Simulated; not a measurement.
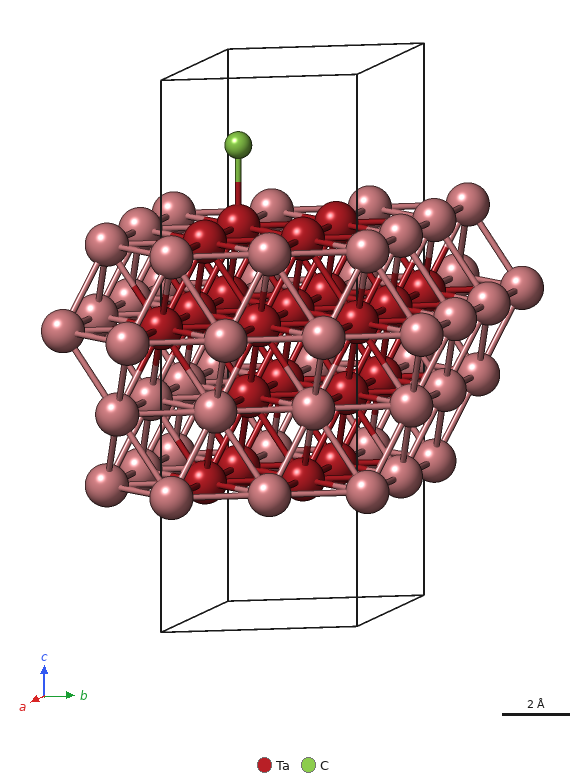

**Figure 1.** The input geometry (ball-and-stick view of the cell of the calculation, with the vacuum cut short, seen slightly off an axis; neighbours outside the cell are drawn fainter). An atom can appear more than once, as a periodic image. Near neighbours in the periodic cell (some may lie outside the picture): Ta has 9 Ta at 2.98 Å; Ta has 12 Ta at 2.98 Å; Ta has 1 C at 2.46 Å and 9 Ta at 2.98 Å; C has 1 Ta at 2.46 Å.

**Geometry relaxation of Ta₁₆C (part 1 of 3)**

Ta₁₆C (slab, 17 atoms in the cell), computed with DFT PBE, scalar-relativistic, plane waves, PAW, spin-polarised.

The structure derives from an entry of the Crystallography Open Database. The input holds or restrains some coordinates. Forces given for the steps count only the free coordinates. It belongs to a series of runs on one base structure; here: C at a top Ta site, atoms relaxed.

Input file
```yaml
crystal:
  lattice:
    - [5.96798124, 0.0, 0.0]
    - [-2.98399062, 5.16842336, 0.0]
    - [0.0, 0.0, 26.7692544623]
  atoms:
    - { symbol: Ta, position: [0.333333335, 0.166666665, 0.3175284546] }
    - { symbol: Ta, position: [0.333333335, 0.666666665, 0.3175284546] }
    - { symbol: Ta, position: [0.833333335, 0.166666665, 0.3175284546] }
    - { symbol: Ta, position: [0.833333335, 0.666666665, 0.3175284546] }
    - { symbol: Ta, position: [0.166666665, 0.333333335, 0.4085439947] }
    - { symbol: Ta, position: [0.166666665, 0.833333335, 0.4085439947] }
    - { symbol: Ta, position: [0.666666665, 0.333333335, 0.4085439947] }
    - { symbol: Ta, position: [0.666666665, 0.833333335, 0.4085439947] }
    - { symbol: Ta, position: [0.0, 0.0, 0.4995595349] }
    - { symbol: Ta, position: [0.0, 0.5, 0.4995595349] }
    - { symbol: Ta, position: [0.5, 0.0, 0.4995595349] }
    - { symbol: Ta, position: [0.5, 0.5, 0.4995595349] }
    - { symbol: Ta, position: [0.333333335, 0.166666665, 0.590575075] }
    - { symbol: Ta, position: [0.333333335, 0.666666665, 0.590575075] }
    - { symbol: Ta, position: [0.833333335, 0.166666665, 0.590575075] }
    - { symbol: Ta, position: [0.833333335, 0.666666665, 0.590575075] }
    - { symbol: C, position: [0.333333335, 0.166666665, 0.6824715454], spin: 2.0 }
basis:
  ecutwfc: 420.0
  fft_grid_basis: typed
kpoints:
  mp_grid: { grid: [6, 6, 1] }
hamiltonian:
  xc: pbe
  pseudopotentials: { kind: paw }
scf:
  occupations: { method: gaussian, width: 0.1 }
output:
  forces: true
  eigenvalues: true
  populations: true
efield:
  axis: 3
  dipole_correction: true
  ramp_width: 0.04
magnetization:
  spin_polarized: true
relax:
  adjacent_minimum: "off"
  f_tol: 0.04
  max_steps: 40
  constraints: [{ sites: [0, 1, 2, 3, 4, 5, 6, 7] }]
```

Launch command:
```bash
dft run input.yaml --threads 4 --pin off --max-ram 8847MiB --backend cpu --events-out ev --progress --plain --runs-dir out
```

The program's output
```
Engine: dft, aarch64-unknown-linux-gnu
Pseudopotentials: kind: paw
Pseudopotential: Ta, paw, valence charge 13, recommended cutoff 420 eV (normal), Ta.paw
Pseudopotential: C, paw, valence charge 4, recommended cutoff 420 eV (normal), C.paw
Functional definition: PBE
  parameter kappa = 0.804
  parameter beta = 0.06672455060314922
  exchange = pbe_x(kappa = kappa, mu = beta*pi^2/3)
  correlation = pbe_c(beta = beta)
Crystal: 17 atoms, lattice volume = 825.699 Å³
Basis set: ecut = 420 eV, 16037 PW (Γ), exchange–correlation on 80×80×360 points (8 copies of the dense FFT grid, shifted against one another)
Bands: 129, of which v1, the nominal top of the filled ones, is band 106 counted from 1 (105 counted from 0)
Symmetry: 6 space group operations
k-points: 7 of 36 (time reversal used)
Non-local potential: Ta, projectors of the file, l = 0: 3, l = 1: 2, l = 2: 2, l = 3: 1
Non-local potential: C, projectors of the file, l = 0: 2, l = 1: 2, l = 2: 1
PAW form: soft (Blöchl's): semilocal exchange-correlation on the pseudo side does not see the compensation charge
PAW one-centre angular grid: Ta, 590 points (default); XC on 64 Gauss nodes
PAW one-centre angular grid: C, 110 points (default); XC on 64 Gauss nodes
Initial density: superposition of atomic densities (neutral atoms: chi_scale 0, normalization atom)
Starting moments: Σ|m| = 2 μB on 1 of 17 sites
Initial wavefunctions: pseudopotential atomic-orbital guess
Functional: x = pbe(κ = 0.804, μ = 0.2195149727645171), c = pbe(β = 0.06672455060314922)
SCF iter   1: F=—  HF=-159156.467993 eV  |F-HF|=—  |Δ(HF+E_count)|=         —  Δρ=1.89e-2 (↑1.89e-2 ↓1.82e-2)  dr2=1.31e2  dr2_m=6.44e-2  M=1.688 μB ∫|m|=2.166 μB  β_m=1.00  ethr=3.10e-3  p=0.000 e·Å  D=8.44e-8 V/Å  ΔV_dip=-0.00 eV  dr2_dipole=1.79e0  V_vac-E_F(+/−)=7.04/7.04 eV  ⟨swp⟩=10.3  Hψ=8885  notcnv=0
Mixer restart at iter 1: flushing history
efield: sawtooth ramp at fractional position 0.9800 (placed from the atoms, in the widest stretch of the axis that holds none; the zero of the levels goes with the place), width 0.0400; the density the first Hamiltonian is built on has a dipole p = 0.000 e·Å; the dipole correction subtracts the counter field D = 8.44e-8 V/Å, which shifts the + side's vacuum level by -0.00 eV against the − side's; the planar-averaged density in the ramp window peaks in size at 4.8e-6 e/Å³
preconditioner: auto → LDOS  [metal: Δε(μ)=0.008 eV  Ē_g=3.770 eV  σ=0.100 eV  W_gap=0.05  n_scr=138 (ndim 8)  ℏωp=11.8 eV  f_vac=0.539  D(μ)=22.84/eV (n_scr^D=162)]
spin=Collinear: LDOS preconditioning applied to the charge; magnetization (m = ρ↑ − ρ↓) channel mixes plain (no charge-response kernel on spin).
SCF iter   2: F=—  HF=-159151.649621 eV  |F-HF|=—  |Δ(HF+E_count)|=    4.82e0  Δρ=1.28e-2 (↑1.28e-2 ↓1.24e-2)  dr2=5.12e1  dr2_m=1.07e-2  M=1.492 μB ∫|m|=2.144 μB  β_m=0.55  ethr=3.10e-3  p=-0.120 e·Å  D=-2.64e-2 V/Å  ΔV_dip=0.71 eV  dr2_dipole=2.16e-2  V_vac-E_F(+/−)=6.59/5.88 eV  ⟨swp⟩=3.1  Hψ=2959  notcnv=0  defer=140
density mixer auto → msr1: a metal under ldos (density of states about μ 2.48 of a free-electron gas's, 138 screened modes)
SCF iter   3: F=—  HF=-159149.124739 eV  |F-HF|=—  |Δ(HF+E_count)|=    2.52e0  Δρ=5.02e-3 (↑4.91e-3 ↓5.02e-3)  dr2=1.25e1  dr2_m=2.14e-2  M=1.083 μB ∫|m|=2.052 μB  β_m=0.74  ethr=3.10e-3  p=-0.265 e·Å  D=-5.80e-2 V/Å  ΔV_dip=1.55 eV  dr2_dipole=6.24e0  V_vac-E_F(+/−)=5.64/4.09 eV  ⟨swp⟩=4.2  Hψ=3911  notcnv=0  defer=140
SCF iter   4: F=—  HF=-159149.052155 eV  |F-HF|=—  |Δ(HF+E_count)|=   7.26e-2  Δρ=2.32e-3 (↑2.08e-3 ↓2.32e-3)  dr2=2.59e-1  dr2_m=8.88e-3  M=0.977 μB ∫|m|=2.069 μB  β_m=0.86  ethr=3.10e-3  p=-0.155 e·Å  D=-3.39e-2 V/Å  ΔV_dip=0.91 eV  dr2_dipole=8.10e-2  V_vac-E_F(+/−)=5.61/4.70 eV  ⟨swp⟩=2.3  Hψ=2145  notcnv=0  defer=132
SCF iter   5: F=—  HF=-159149.113868 eV  |F-HF|=—  |Δ(HF+E_count)|=         —  Δρ=1.19e-3 (↑8.83e-4 ↓1.19e-3)  dr2=1.39e-1  dr2_m=4.23e-3  M=0.814 μB ∫|m|=2.058 μB  β_m=0.86  ethr=1.22e-4  p=-0.137 e·Å  D=-3.01e-2 V/Å  ΔV_dip=0.80 eV  dr2_dipole=6.49e-2  V_vac-E_F(+/−)=5.58/4.77 eV  ⟨swp⟩=2.1  Hψ=2519  notcnv=0  defer=144
SCF iter   6: F=—  HF=-159149.116470 eV  |F-HF|=—  |Δ(HF+E_count)|=   2.60e-3  Δρ=6.39e-4 (↑4.60e-4 ↓6.39e-4)  dr2=4.95e-2  dr2_m=1.29e-3  M=0.747 μB ∫|m|=2.061 μB  β_m=0.93  ethr=6.54e-5  p=-0.148 e·Å  D=-3.24e-2 V/Å  ΔV_dip=0.87 eV  dr2_dipole=3.11e-2  V_vac-E_F(+/−)=5.59/4.73 eV  ⟨swp⟩=1.5  Hψ=1929  notcnv=0  defer=144
SCF iter   7: F=—  HF=-159149.116967 eV  |F-HF|=—  |Δ(HF+E_count)|=   4.97e-4  Δρ=2.54e-4 (↑2.54e-4 ↓2.44e-4)  dr2=4.43e-3  dr2_m=6.81e-5  M=0.709 μB ∫|m|=2.080 μB  β_m=0.78  ethr=2.33e-5  p=-0.164 e·Å  D=-3.60e-2 V/Å  ΔV_dip=0.96 eV  dr2_dipole=2.17e-4  V_vac-E_F(+/−)=5.64/4.68 eV  ⟨swp⟩=2.0  Hψ=2393  notcnv=0  defer=144
SCF iter   8: F=—  HF=-159149.116450 eV  |F-HF|=—  |Δ(HF+E_count)|=   5.17e-4  Δρ=7.53e-5 (↑7.53e-5 ↓7.37e-5)  dr2=6.25e-4  dr2_m=1.83e-5  M=0.686 μB ∫|m|=2.089 μB  β_m=0.89  ethr=2.09e-6  p=-0.170 e·Å  D=-3.73e-2 V/Å  ΔV_dip=1.00 eV  dr2_dipole=1.68e-4  V_vac-E_F(+/−)=5.66/4.66 eV  ⟨swp⟩=3.0  Hψ=3628  notcnv=0  defer=144
SCF iter   9: F=—  HF=-159149.116529 eV  |F-HF|=—  |Δ(HF+E_count)|=   7.96e-5  Δρ=3.65e-5 (↑3.65e-5 ↓3.35e-5)  dr2=3.72e-5  dr2_m=4.91e-6  M=0.682 μB ∫|m|=2.102 μB  β_m=0.92  ethr=2.95e-7  p=-0.171 e·Å  D=-3.75e-2 V/Å  ΔV_dip=1.00 eV  dr2_dipole=2.15e-6  V_vac-E_F(+/−)=5.66/4.66 eV  ⟨swp⟩=2.0  Hψ=2273  notcnv=0  defer=144
SCF iter  10: F=—  HF=-159149.116551 eV  |F-HF|=—  |Δ(HF+E_count)|=   2.21e-5  Δρ=1.92e-5 (↑1.92e-5 ↓1.75e-5)  dr2=6.54e-6  dr2_m=1.89e-6  M=0.677 μB ∫|m|=2.112 μB  β_m=0.96  ethr=1.76e-8  p=-0.172 e·Å  D=-3.76e-2 V/Å  ΔV_dip=1.01 eV  dr2_dipole=5.16e-8  V_vac-E_F(+/−)=5.66/4.66 eV  ⟨swp⟩=2.8  Hψ=3317  notcnv=0  defer=144
SCF iter  11: F=-159149.116556 eV  HF=-159149.116559 eV  |F-HF|=3.00e-6  |Δ(HF+E_count)|=   7.77e-6  Δρ=1.00e-5 (↑8.02e-6 ↓1.00e-5)  dr2=3.71e-6  dr2_m=3.08e-7  M=0.673 μB ∫|m|=2.119 μB  ethr=3.09e-9  p=-0.172 e·Å  D=-3.77e-2 V/Å  ΔV_dip=1.01 eV  dr2_dipole=7.90e-7  V_vac-E_F(+/−)=5.66/4.65 eV  ⟨swp⟩=18.4  Hψ=9048  notcnv=0
SCF 1 converged in 11 iterations: F = -159149.116556 eV  dr2 = 3.71e-6
  greatest PAW one-centre occupation: 0.999 electrons in one spin orbital (limit 2), on the Ta atom at site 12 (counted from 0), in its partial waves of l = 0
relax step   1: F+E_penalty+E_count = -159149.11655621 eV  Δ(F+E_penalty+E_count) = +0.000e0 eV  max|allowed force component| = 3.733e0 eV/Å  Δτ_max = 0.0000 Å  (11 SCF iters, dr2 threshold 4.00e-5 eV, accepted)
Initial density: handed on by an earlier stage of this run
Starting moments: Σ|m| = 2 μB on 1 of 17 sites; this step starts from the density that it was given
Initial wavefunctions: those handed on with the density
iter 1 solved again at ethr=6.47e-4 eV; its pass at ethr=3.10e-3 eV (dr2=1.37e0 eV) is discarded
SCF iter   1: F=—  HF=-159150.136109 eV  |F-HF|=—  |Δ(HF+E_count)|=         —  Δρ=5.40e-3 (↑3.40e-3 ↓5.40e-3)  dr2=1.56e0  dr2_m=6.97e-2  M=0.355 μB ∫|m|=1.563 μB  β_m=0.63  ethr=6.47e-4  p=-0.172 e·Å  D=-3.77e-2 V/Å  ΔV_dip=1.01 eV  dr2_dipole=3.43e-1  V_vac-E_F(+/−)=5.66/4.65 eV  ⟨swp⟩=1.7  Hψ=5520  notcnv=0  defer=130
efield: sawtooth ramp at fractional position 0.9800 (handed on by an earlier solve), width 0.0400; the density the first Hamiltonian is built on has a dipole p = -0.172 e·Å; the dipole correction subtracts the counter field D = -3.77e-2 V/Å, which shifts the + side's vacuum level by +1.01 eV against the − side's; the planar-averaged density in the ramp window peaks in size at 3.8e-6 e/Å³
eigensolver tolerance schedule calibrated: the retry pair's looser diagonalisation under-reported the residual by θ = 0.12 (0.18/decade); ethr = c·dr2/N_el runs at the constant in force after the calibration composes with the one it found (an armed cap, an earlier calibration), c = 3.3e-2
preconditioner: auto → LDOS  [metal: Δε(μ)=0.006 eV  Ē_g=3.476 eV  σ=0.100 eV  W_gap=0.03  n_scr=138 (ndim 8)  ℏωp=11.8 eV  f_vac=0.547  D(μ)=29.58/eV (n_scr^D=254)]
spin=Collinear: LDOS preconditioning applied to the charge; magnetization (m = ρ↑ − ρ↓) channel mixes plain (no charge-response kernel on spin).
SCF iter   2: F=—  HF=-159150.268937 eV  |F-HF|=—  |Δ(HF+E_count)|=   1.33e-1  Δρ=3.38e-3 (↑2.45e-3 ↓3.38e-3)  dr2=8.97e-1  dr2_m=2.84e-2  M=0.317 μB ∫|m|=1.360 μB  β_m=0.55  ethr=2.40e-4  p=-0.173 e·Å  D=-3.80e-2 V/Å  ΔV_dip=1.02 eV  dr2_dipole=2.46e-1  V_vac-E_F(+/−)=5.67/4.65 eV  ⟨swp⟩=2.5  Hψ=2615  notcnv=0  defer=130
density mixer auto → msr1: a metal under ldos (density of states about μ 2.58 of a free-electron gas's, 138 screened modes)
SCF iter   3: F=—  HF=-159150.265201 eV  |F-HF|=—  |Δ(HF+E_count)|=   3.74e-3  Δρ=1.31e-3 (↑9.22e-4 ↓1.31e-3)  dr2=2.33e-2  dr2_m=6.82e-3  M=0.367 μB ∫|m|=1.049 μB  β_m=0.64  ethr=1.38e-4  p=-0.195 e·Å  D=-4.28e-2 V/Å  ΔV_dip=1.14 eV  dr2_dipole=2.89e-3  V_vac-E_F(+/−)=5.79/4.64 eV  ⟨swp⟩=2.6  Hψ=2930  notcnv=0  defer=136
SCF iter   4: F=—  HF=-159150.279150 eV  |F-HF|=—  |Δ(HF+E_count)|=   1.39e-2  Δρ=9.83e-4 (↑7.54e-4 ↓9.83e-4)  dr2=4.62e-3  dr2_m=5.15e-3  M=0.493 μB ∫|m|=1.192 μB  β_m=0.82  ethr=3.58e-6  p=-0.200 e·Å  D=-4.39e-2 V/Å  ΔV_dip=1.17 eV  dr2_dipole=7.41e-5  V_vac-E_F(+/−)=5.82/4.64 eV  ⟨swp⟩=3.0  Hψ=3782  notcnv=0  defer=136
SCF iter   5: F=—  HF=-159150.285323 eV  |F-HF|=—  |Δ(HF+E_count)|=   6.17e-3  Δρ=5.98e-4 (↑3.19e-4 ↓5.98e-4)  dr2=3.86e-3  dr2_m=1.51e-3  M=0.579 μB ∫|m|=1.313 μB  β_m=0.91  ethr=7.10e-7  p=-0.197 e·Å  D=-4.33e-2 V/Å  ΔV_dip=1.16 eV  dr2_dipole=1.33e-3  V_vac-E_F(+/−)=5.80/4.64 eV  ⟨swp⟩=3.4  Hψ=3701  notcnv=0  defer=136
SCF iter   6: F=—  HF=-159150.285812 eV  |F-HF|=—  |Δ(HF+E_count)|=   4.89e-4  Δρ=1.68e-4 (↑1.01e-4 ↓1.68e-4)  dr2=8.81e-4  dr2_m=9.80e-5  M=0.603 μB ∫|m|=1.394 μB  β_m=0.94  ethr=5.94e-7  p=-0.190 e·Å  D=-4.17e-2 V/Å  ΔV_dip=1.12 eV  dr2_dipole=3.63e-4  V_vac-E_F(+/−)=5.76/4.64 eV  ⟨swp⟩=3.4  Hψ=3686  notcnv=0  defer=135
iter 7 did not close the SCF: its close was put off for a magnetic moment that had not settled (scf_convergence_deferred on its scf_iter line)
SCF iter   7: F=-159150.285828 eV  HF=-159150.285868 eV  |F-HF|=4.01e-5  |Δ(HF+E_count)|=   5.65e-5  Δρ=5.80e-5 (↑4.35e-5 ↓5.80e-5)  dr2=8.11e-5  dr2_m=1.17e-5  M=0.592 μB ∫|m|=1.397 μB  β_m=0.90  ethr=1.54e-8  p=-0.187 e·Å  D=-4.10e-2 V/Å  ΔV_dip=1.10 eV  dr2_dipole=6.26e-6  V_vac-E_F(+/−)=5.74/4.64 eV  ⟨swp⟩=17.1  Hψ=10382  notcnv=0
iter 8 did not close the SCF: its close was put off for a magnetic moment that had not settled (scf_convergence_deferred on its scf_iter line)
SCF iter   8: F=-159150.285899 eV  HF=-159150.285899 eV  |F-HF|=1.18e-7  |Δ(HF+E_count)|=   3.02e-5  Δρ=1.57e-5 (↑1.57e-5 ↓1.55e-5)  dr2=5.18e-6  dr2_m=1.25e-6  M=0.591 μB ∫|m|=1.411 μB  β_m=0.86  ethr=1.25e-8  p=-0.186 e·Å  D=-4.07e-2 V/Å  ΔV_dip=1.09 eV  dr2_dipole=1.81e-7  V_vac-E_F(+/−)=5.73/4.64 eV  ⟨swp⟩=5.2  Hψ=7445  notcnv=0
SCF iter   9: F=-159150.285904 eV  HF=-159150.285903 eV  |F-HF|=9.85e-7  |Δ(HF+E_count)|=   4.39e-6  Δρ=1.06e-5 (↑1.06e-5 ↓1.04e-5)  dr2=5.74e-7  dr2_m=8.05e-7  M=0.587 μB ∫|m|=1.413 μB  ethr=7.97e-10  p=-0.186 e·Å  D=-4.07e-2 V/Å  ΔV_dip=1.09 eV  dr2_dipole=1.51e-7  V_vac-E_F(+/−)=5.73/4.64 eV  ⟨swp⟩=2.1  Hψ=5985  notcnv=0
SCF 2 converged in 9 iterations: F = -159150.285904 eV  dr2 = 5.74e-7
[... from here on the iterations of each SCF are left out, up to the last one ...]
relax step   2: F+E_penalty+E_count = -159150.28590396 eV  Δ(F+E_penalty+E_count) = -1.169e0 eV  max|allowed force component| = 3.106e0 eV/Å  Δτ_max = 0.1949 Å  (9 SCF iters, dr2 threshold 1.00e-4 eV, accepted)
[... from here on the SCF iterations and repeated set-up lines of each step are left out, up to the last step ...]
SCF 3 converged in 9 iterations: F = -159150.589106 eV  dr2 = 2.74e-7
relax step   3: F+E_penalty+E_count = -159150.58910630 eV  Δ(F+E_penalty+E_count) = -3.032e-1 eV  max|allowed force component| = 2.561e0 eV/Å  Δτ_max = 0.1948 Å  (9 SCF iters, dr2 threshold 1.00e-4 eV, accepted)
SCF 4 converged in 9 iterations: F = -159150.809763 eV  dr2 = 8.77e-7
relax step   4: F+E_penalty+E_count = -159150.80976343 eV  Δ(F+E_penalty+E_count) = -2.207e-1 eV  max|allowed force component| = 4.461e-1 eV/Å  Δτ_max = 0.1944 Å  (9 SCF iters, dr2 threshold 1.00e-4 eV, accepted)
SCF 5 converged in 12 iterations: F = -159150.891460 eV  dr2 = 2.00e-8
relax step   5: F+E_penalty+E_count = -159150.89146047 eV  Δ(F+E_penalty+E_count) = -8.170e-2 eV  max|allowed force component| = 2.671e-1 eV/Å  Δτ_max = 0.1860 Å  (12 SCF iters, dr2 threshold 1.24e-5 eV, accepted)
SCF 6 converged in 16 iterations: F = -159150.916964 eV  dr2 = 4.62e-7
relax step   6: F+E_penalty+E_count = -159150.91696367 eV  Δ(F+E_penalty+E_count) = -2.550e-2 eV  max|allowed force component| = 1.405e-1 eV/Å  Δτ_max = 0.1081 Å  (16 SCF iters, dr2 threshold 4.46e-6 eV, accepted)
SCF 7 converged in 10 iterations: F = -159150.922184 eV  dr2 = 4.95e-8
relax step   7: F+E_penalty+E_count = -159150.92218396 eV  Δ(F+E_penalty+E_count) = -5.220e-3 eV  max|allowed force component| = 7.441e-2 eV/Å  Δτ_max = 0.0311 Å  (10 SCF iters, dr2 threshold 5.46e-6 eV, accepted)
```

The PBE relaxation behind this (17 atoms in its input) took 8.5 min of wall time on 4 threads of Arm Neoverse V2, with a peak memory of 2.7 GiB. The host was shared, so the time is rough. The program was a development build.
